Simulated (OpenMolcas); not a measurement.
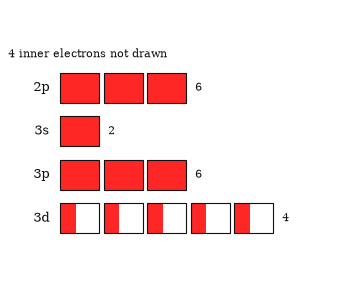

The outer shells of the leading configuration of the lowest level: a box for each of the 2l + 1 orbitals, shaded by the share of the shell that is filled, with the electron count at the right.

**Multiconfigurational calculation for Cr²⁺ (part 1 of 2)**

System: Cr²⁺, among 2 point charges of −3 e at 2.21 Å, linear (D∞h), whose field is part of the energies.
Method: state-averaged CASSCF, active space 4 electrons in the shell 3d, basis ANO-RCC-VDZP, DKH2 scalar Hamiltonian, spin-orbit coupling by RASSI with atomic mean-field integrals (OpenMolcas).

The input:
```
&GATEWAY
Coord
1

Cr 0.0 0.0 0.0
Basis=ANO-RCC-VDZP
Group=XYZ
NoMove
AngMom=0.0 0.0 0.0
AMFI
XField
1 Angstrom 0
0.000000 0.000000 2.210000 -3.000000
&SEWARD
&RASSCF
FileOrb=start.orb
Symmetry=1
Spin=5
nActEl=4 0 0
Inactive=3 6
Ras2=5 0
CIRoot=5 5 1
SDav=5
CIMx=300
Iter=120 100
PrWF=0.3
OrbListing=Nothing
MaxOrb=0
>>> COPY $Project.JobIph JOB001
&RASSCF
FileOrb=start.orb
Symmetry=1
Spin=3
nActEl=4 0 0
Inactive=3 6
Ras2=5 0
CIRoot=45 45 1
SDav=45
CIMx=300
Iter=120 100
PrWF=0.3
OrbListing=Nothing
MaxOrb=0
>>> COPY $Project.JobIph JOB002
&RASSCF
FileOrb=start.orb
Symmetry=1
Spin=1
nActEl=4 0 0
Inactive=3 6
Ras2=5 0
CIRoot=50 50 1
SDav=50
CIMx=300
Iter=120 100
PrWF=0.3
OrbListing=Nothing
MaxOrb=0
>>> COPY $Project.JobIph JOB003
&RASSI
NrOfJobIphs=3 5 45 50
1 2 3 4 5
1 2 3 4 5 6 7 8 9 10 11 12 13 14 15 16 17 18 19 20 21 22 23 24 25 26 27
28 29 30 31 32 33 34 35 36 37 38 39 40 41 42 43 44 45
1 2 3 4 5 6 7 8 9 10 11 12 13 14 15 16 17 18 19 20 21 22 23 24 25 26 27
28 29 30 31 32 33 34 35 36 37 38 39 40 41 42 43 44 45 46 47 48 49 50
IphNames
JOB001
JOB002
JOB003
EJob
SpinOrbit
DIPRint=1.0
SOCoupling=1000.0
Subsets=2
Property=9
'ANGMOM' 1 'ANGMOM' 2 'ANGMOM' 3 'MLTPL  1' 1 'MLTPL  1' 2 'MLTPL  1' 3
'AMFI' 1 'AMFI' 2 'AMFI' 3
SOProperty=3
'ANGMOM' 1 'ANGMOM' 2 'ANGMOM' 3
```

The file start.orb holds starting orbitals from an earlier step. A driver script formed the levels outside the program, from RASSI's spin-orbit matrix and the active-space energies, averaged over the components of each term or state.

Hardware: 1 thread of Arm Neoverse V1, 24 GiB of memory available, shared host.

Run as:
```bash
OMP_NUM_THREADS=1 MOLCAS_MEM=1689 MOLCAS_PROJECT=a pymolcas a.inp > a.log  # once for each step of the input, in one work folder
```

Log (extracts):
```
--- SEWARD ---
Basis set label: CR.ANO-RCC...5S4P2D1F.

      Electronic valence basis set:
      ------------------
      Associated Effective Charge  24.000000 au
      Associated Actual Charge     24.000000 au
      Nuclear Model: Point charge

      Shell  nPrim  nBasis  Cartesian Spherical Contaminant
         s      21       5        X
         p      15       4        X
         d      10       2                 X
         f       6       1                 X
                  Relativistic Douglas-Kroll-Hess integrals:
                    - DKH order of Hamiltonian: 2
                    - DKH order of Properties : 0
                  Atomic mean-field integrals
--- RASSCF ---
Wave function specifications:
      -----------------------------

      Number of closed shell electrons          18
      Number of electrons in active shells       4
      Max number of holes in RAS1 space          0
      Max nr of electrons in RAS3 space          0
      Number of inactive orbitals                9
      Number of active orbitals                  5
      Number of secondary orbitals              20
      Spin quantum number                      2.0
      State symmetry                             1
Orbital specifications:
      -----------------------

      Symmetry species                           1   2
                                                ag  au
      Frozen orbitals                            0   0
      Inactive orbitals                          3   6
      Active orbitals                            5   0
      RAS1 orbitals                              0   0
      RAS2 orbitals                              5   0
      RAS3 orbitals                              0   0
      Secondary orbitals                         7  13
      Deleted orbitals                           0   0
      Number of basis functions                 15  19
      Number of CSFs                             5
      Number of root(s) required                 5
      Iter CI   SX   CI       RASSCF       Energy    max ROT     max BLB   max BLB  Level Ln srch  Step   QN
          iter iter root      energy       change     param      element    value   shift minimum  type update
 Nr of preliminary CI iterations:   1
      Total energies have been shifted. Add                -1000.00 au
        1   1    8    0   -51.66250195    0.00E+00  -1.43E-01*   6  13 1  2.09E-01*  0.31   0.00    SX    NO
        2   1    8    0   -51.74870465   -8.62E-02*  1.22E-01*   5  11 2  1.40E-01*  0.42   0.00    SX    NO
        3   1    7    0   -51.76402560   -1.53E-02*  3.18E-02    6  12 2 -5.61E-02*  0.30   0.00    SX    NO
        4   1    7    0   -51.76769372   -3.67E-03*  4.10E-02    5  11 2  2.55E-02*  0.32   0.00    SX    NO
        5   1    7    0   -51.76887795   -1.18E-03*  1.86E-02    6  12 2 -1.81E-02*  0.29   0.87    QN   YES
        6   1    7    0   -51.76937979   -5.02E-04*  1.76E-02    6  12 2 -7.09E-03*  0.29   1.99    LS   YES
        7   1    6    0   -51.76954285   -1.63E-04* -9.99E-03    6  12 2  3.30E-03*  0.29   1.04    QN   YES
        8   1    6    0   -51.76958019   -3.73E-05* -1.86E-03    6  13 1 -7.95E-04*  0.28   1.20    QN   YES
        9   1    5    0   -51.76958201   -1.82E-06* -1.27E-04    4  10 2 -1.15E-04*  0.28   1.11    QN   YES
       10   1    5    0   -51.76958207   -5.27E-08*  3.68E-05    5  11 2 -1.89E-05   0.28   1.13    QN   YES
       11   1    3    0   -51.76958207   -1.21E-09   3.15E-06    6  12 2  1.65E-06   0.28   1.04    QN   YES
      Convergence after 11 iterations
       12   1    3    0   -51.76958207   -9.32E-12   3.15E-06    6  12 2  4.38E-07   0.28   1.04    QN   YES
      Natural orbitals and occupation numbers for root  1
      sym 1:   1.000000   1.000000   0.000000   1.000000   1.000000
      Natural orbitals and occupation numbers for root  2
      sym 1:   1.000000  -0.000000   1.000000   1.000000   1.000000
      Natural orbitals and occupation numbers for root  3
      sym 1:   1.000000   1.000000   1.000000  -0.000000   1.000000
::    RASSCF root number  1 Total energy:  -1051.79602448
::    RASSCF root number  2 Total energy:  -1051.78702222
::    RASSCF root number  3 Total energy:  -1051.78702222
::    RASSCF root number  4 Total energy:  -1051.73892071
::    RASSCF root number  5 Total energy:  -1051.73892071
--- RASSCF ---
Wave function specifications:
      -----------------------------

      Number of closed shell electrons          18
      Number of electrons in active shells       4
      Max number of holes in RAS1 space          0
      Max nr of electrons in RAS3 space          0
      Number of inactive orbitals                9
      Number of active orbitals                  5
      Number of secondary orbitals              20
      Spin quantum number                      1.0
      State symmetry                             1
Orbital specifications:
      -----------------------

      Symmetry species                           1   2
                                                ag  au
      Frozen orbitals                            0   0
      Inactive orbitals                          3   6
      Active orbitals                            5   0
      RAS1 orbitals                              0   0
      RAS2 orbitals                              5   0
      RAS3 orbitals                              0   0
      Secondary orbitals                         7  13
      Deleted orbitals                           0   0
      Number of basis functions                 15  19
      Number of CSFs                            45
      Number of root(s) required                45
      Iter CI   SX   CI       RASSCF       Energy    max ROT     max BLB   max BLB  Level Ln srch  Step   QN
          iter iter root      energy       change     param      element    value   shift minimum  type update
 Nr of preliminary CI iterations:   1
      Total energies have been shifted. Add                -1000.00 au
        1   1    7    0   -51.63816319    0.00E+00   1.80E-02    7  14 1 -1.98E-02*  0.27   0.00    SX    NO
        2   1    7    0   -51.63933806   -1.17E-03* -6.25E-03    5  10 2 -2.30E-02*  0.24   0.00    SX    NO
        3   1    7    0   -51.63953945   -2.01E-04*  5.48E-03    4  11 2  8.42E-03*  0.25   0.00    SX    NO
        4   1    7    0   -51.63960343   -6.40E-05*  2.79E-03    6  12 2 -7.03E-03*  0.24   0.00    SX    NO
        5   1    6    0   -51.63962687   -2.34E-05*  1.26E-03    4  11 2  3.86E-03*  0.25   0.62    QN   YES
        6   1    5    0   -51.63964172   -1.49E-05* -4.33E-04    6   9 1  1.45E-04*  0.24   1.03    QN   YES
        7   1    5    0   -51.63964203   -3.08E-07* -4.53E-04    6  12 2 -9.76E-05   0.24   2.05    LS   YES
        8   1    5    0   -51.63964214   -1.09E-07* -4.78E-05    6  12 2 -1.17E-04*  0.24   1.00    QN   YES
        9   1    4    0   -51.63964216   -2.08E-08* -9.58E-06    7  14 1  1.08E-05   0.24   1.12    QN   YES
       10   1    3    0   -51.63964216   -4.32E-10   1.13E-06    3  10 1  3.24E-06   0.24   1.10    QN   YES
      Convergence after 10 iterations
       11   1    3    0   -51.63964216   -1.21E-11   1.13E-06    5  10 2  6.49E-07   0.24   1.10    QN   YES
      Natural orbitals and occupation numbers for root  1
      sym 1:   1.269670   1.269670   0.595538   0.595538   0.269584
      Natural orbitals and occupation numbers for root  2
      sym 1:   1.269670   1.269670   0.595538   0.595538   0.269584
      Natural orbitals and occupation numbers for root  3
      sym 1:   1.815594   0.917601   0.133638   0.133638   0.999528
::    RASSCF root number  1 Total energy:  -1051.71521886
::    RASSCF root number  2 Total energy:  -1051.71521886
::    RASSCF root number  3 Total energy:  -1051.71298214
::    RASSCF root number  4 Total energy:  -1051.71298214
::    RASSCF root number  5 Total energy:  -1051.70800288
::    RASSCF root number  6 Total energy:  -1051.70800288
::    RASSCF root number  7 Total energy:  -1051.70366667
::    RASSCF root number  8 Total energy:  -1051.70366667
::    RASSCF root number  9 Total energy:  -1051.70299549
::    RASSCF root number 10 Total energy:  -1051.70299549
::    RASSCF root number 11 Total energy:  -1051.69375715
::    RASSCF root number 12 Total energy:  -1051.69375715
::    RASSCF root number 13 Total energy:  -1051.69152574
::    RASSCF root number 14 Total energy:  -1051.68602475
::    RASSCF root number 15 Total energy:  -1051.68523311
::    RASSCF root number 16 Total energy:  -1051.68523311
::    RASSCF root number 17 Total energy:  -1051.68472273
::    RASSCF root number 18 Total energy:  -1051.68472273
::    RASSCF root number 19 Total energy:  -1051.67674420
::    RASSCF root number 20 Total energy:  -1051.67674420
::    RASSCF root number 21 Total energy:  -1051.67630843
::    RASSCF root number 22 Total energy:  -1051.65587331
::    RASSCF root number 23 Total energy:  -1051.64710323
::    RASSCF root number 24 Total energy:  -1051.64710323
::    RASSCF root number 25 Total energy:  -1051.64359554
::    RASSCF root number 26 Total energy:  -1051.64359554
::    RASSCF root number 27 Total energy:  -1051.63982887
::    RASSCF root number 28 Total energy:  -1051.63982887
::    RASSCF root number 29 Total energy:  -1051.63635917
::    RASSCF root number 30 Total energy:  -1051.63635917
--- RASSCF ---
Wave function specifications:
      -----------------------------

      Number of closed shell electrons          18
      Number of electrons in active shells       4
      Max number of holes in RAS1 space          0
      Max nr of electrons in RAS3 space          0
      Number of inactive orbitals                9
      Number of active orbitals                  5
      Number of secondary orbitals              20
      Spin quantum number                      0.0
      State symmetry                             1
Orbital specifications:
      -----------------------

      Symmetry species                           1   2
                                                ag  au
      Frozen orbitals                            0   0
      Inactive orbitals                          3   6
      Active orbitals                            5   0
      RAS1 orbitals                              0   0
      RAS2 orbitals                              5   0
      RAS3 orbitals                              0   0
      Secondary orbitals                         7  13
      Deleted orbitals                           0   0
      Number of basis functions                 15  19
      Number of CSFs                            50
      Number of root(s) required                50
      Iter CI   SX   CI       RASSCF       Energy    max ROT     max BLB   max BLB  Level Ln srch  Step   QN
          iter iter root      energy       change     param      element    value   shift minimum  type update
 Nr of preliminary CI iterations:   1
      Total energies have been shifted. Add                -1000.00 au
        1   1    6    0   -51.57538941    0.00E+00  -1.00E-02    7  14 1 -9.74E-03*  0.24   0.00    SX    NO
        2   1    7    0   -51.57565695   -2.68E-04* -3.36E-03    5  11 2 -1.14E-02*  0.22   0.00    SX    NO
        3   1    6    0   -51.57570431   -4.74E-05* -3.41E-03    6  12 2  4.80E-03*  0.23   0.00    SX    NO
        4   1    6    0   -51.57572107   -1.68E-05*  1.62E-03    5  11 2 -3.89E-03*  0.22   0.00    SX    NO
        5   1    6    0   -51.57572798   -6.91E-06* -8.33E-04    4  10 2  2.36E-03*  0.23   0.60    QN   YES
        6   1    5    0   -51.57573330   -5.32E-06* -1.19E-04    8   9 1 -4.20E-05   0.23   1.01    QN   YES
        7   1    5    0   -51.57573332   -1.62E-08* -1.19E-04    6  12 2 -2.15E-05   0.23   1.94    QN   YES
        8   1    3    0   -51.57573333   -5.57E-09  -2.34E-06    5   8 2 -2.69E-06   0.23   1.01    QN   YES
      Convergence after  8 iterations
        9   1    3    0   -51.57573333   -2.46E-11  -2.34E-06    3  10 1  9.49E-07   0.23   1.01    QN   YES
      Natural orbitals and occupation numbers for root  1
      sym 1:   1.331735   1.331735   0.414931   0.414931   0.506667
      Natural orbitals and occupation numbers for root  2
      sym 1:   1.000000   1.000000   1.000000   1.000000   0.000000
      Natural orbitals and occupation numbers for root  3
      sym 1:   1.000000   1.000000   1.000000   1.000000   0.000000
::    RASSCF root number  1 Total energy:  -1051.66838627
::    RASSCF root number  2 Total energy:  -1051.66622039
::    RASSCF root number  3 Total energy:  -1051.66622039
::    RASSCF root number  4 Total energy:  -1051.66356915
::    RASSCF root number  5 Total energy:  -1051.66356915
::    RASSCF root number  6 Total energy:  -1051.66262756
::    RASSCF root number  7 Total energy:  -1051.66262756
::    RASSCF root number  8 Total energy:  -1051.65708380
::    RASSCF root number  9 Total energy:  -1051.65708380
::    RASSCF root number 10 Total energy:  -1051.65453082
::    RASSCF root number 11 Total energy:  -1051.65453082
::    RASSCF root number 12 Total energy:  -1051.64991479
::    RASSCF root number 13 Total energy:  -1051.64991479
::    RASSCF root number 14 Total energy:  -1051.64951914
::    RASSCF root number 15 Total energy:  -1051.64951914
::    RASSCF root number 16 Total energy:  -1051.63463695
::    RASSCF root number 17 Total energy:  -1051.63463695
::    RASSCF root number 18 Total energy:  -1051.63380019
::    RASSCF root number 19 Total energy:  -1051.63315179
::    RASSCF root number 20 Total energy:  -1051.63315179
::    RASSCF root number 21 Total energy:  -1051.62784558
::    RASSCF root number 22 Total energy:  -1051.62784558
::    RASSCF root number 23 Total energy:  -1051.62756701
::    RASSCF root number 24 Total energy:  -1051.62299974
::    RASSCF root number 25 Total energy:  -1051.62299974
::    RASSCF root number 26 Total energy:  -1051.60554390
::    RASSCF root number 27 Total energy:  -1051.60554390
::    RASSCF root number 28 Total energy:  -1051.58924167
::    RASSCF root number 29 Total energy:  -1051.58924167
::    RASSCF root number 30 Total energy:  -1051.57353796
```

(Continued in part 2.) Outcome of the run: converged.

The OpenMolcas run behind this took 25 s of wall time on one thread of Arm Neoverse V1. The machine was shared, so the time is rough.
